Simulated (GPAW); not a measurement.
Consider Ag2O (Pn-3m).

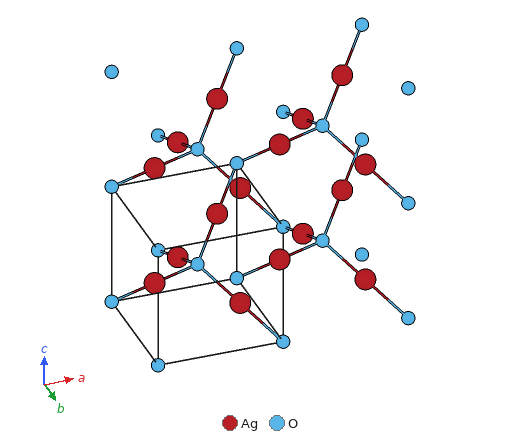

The structure (silver red, oxygen blue). Bonds to atoms that aren't drawn are left out. 2×1×2 cells are drawn. Some periodic images of atoms are drawn too.

```xyz
6
Lattice="4.7180 0.0000 0.0000 0.0000 4.7180 0.0000 0.0000 0.0000 4.7180" Properties=species:S:1:pos:R:3 pbc="T T T"
Ag    3.5385    1.1795    3.5385
Ag    3.5385    3.5385    1.1795
Ag    1.1795    3.5385    3.5385
Ag    1.1795    1.1795    1.1795
O     2.3590    2.3590    2.3590
O     0.0000    0.0000    0.0000
```

Absorber: atom 5, with 4 Ag at 2.04 Å (tetrahedral, site symmetry -43m). Method: GPAW, RPBE, excited-electron core hole (neutral cell), 12-atom cell with 6.7 Å between holes, 7×7×7 k points, dipole transitions, Gaussian full width 0.9 eV up to 4 eV, rising linearly to 3.5 eV at 25 eV.

The database entry behind the starting cell is an old determination (1922), so it need not match the best structure at ambient conditions.

**Question.** Where do the maxima of the O K edge fall?

Main maxima up to 24 eV above the zero (height): 1.5 eV (2.70), 3.7 eV (1.08), 6.0 eV (0.95), 10.5 eV (1.40), 19.4 eV (0.90) and 23.8 eV (1.09). A K edge sees empty p states on the absorber. The total-energy difference is 539.02 eV. One term is added: -8.91 eV, since the hole is spin-paired here and a spin-polarised one costs that much less in the free atom (computed apart). The photon energy is then 530.12 eV. The functional leaves an error of a few eV in such absolute values.

The O K spectrum (energy from the lowest empty level; intensity scaled to a mean of 1 over the first 20 eV):

```csv
E (eV),intensity
-2.0,0.00
-0.5,0.09
1.0,2.21
2.5,1.19
4.0,1.00
5.5,0.84
7.0,0.82
8.5,1.00
10.0,1.37
11.5,1.17
13.0,0.68
14.5,0.56
16.0,0.61
17.5,0.68
19.0,0.89
20.5,0.85
22.0,0.91
23.5,1.09
25.0,1.02
26.5,0.87
28.0,0.78
29.5,0.67
31.0,0.61
```

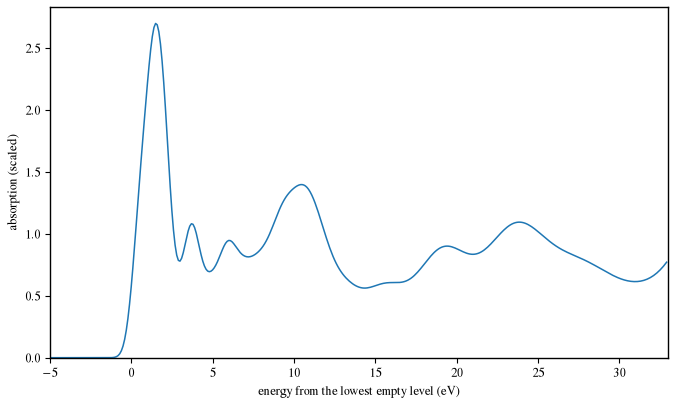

The O K edge.

The unit cell's mesh shows no gap over 0.35 eV. That is right for a metallic compound; for a small-gap or correlated insulator it would be the fault of the functional or of the assumed magnetic order, and the hole would be screened too well. The structure is a published determination, not relaxed.

Measured cost of the runs behind these results (GPAW, RPBE, Ag2O, k-mesh 5×5×5, cutoff 500 eV), all on 4 MPI ranks of Intel Xeon Platinum 8559C (Emerald Rapids), shared host:

| run | atoms | spectrum's k-mesh | empty bands | core hole | wall time |
| --- | --- | --- | --- | --- | --- |
| SCF | 6 | – | – | – | 11 s |
| core-level spectrum | 12 | 7×7×7 | 128 | XCH | 3.4 min |

[Banner, clock and machine lines of the logs are left out without a mark of their own.]

[Logs are printed without paths, hosts, clocks, repeated set-up lines and the standing remarks that a program may print on its own settings, such as how far it seeks lower states.]

[Hosts, paths, dates, database ids (printed as entryN), source tags and the programs' standing remarks are cut or masked in the printed files.]

[Lists of maxima count a maximum above −3 eV only where it reaches 4 % of the highest in the window and stands out from its surroundings by 2 % of it (1.5 % where it reaches 55 %); shoulders and weaker maxima are passed over, and of the rest the first, up to two pre-edge ones and the few strongest are named.]
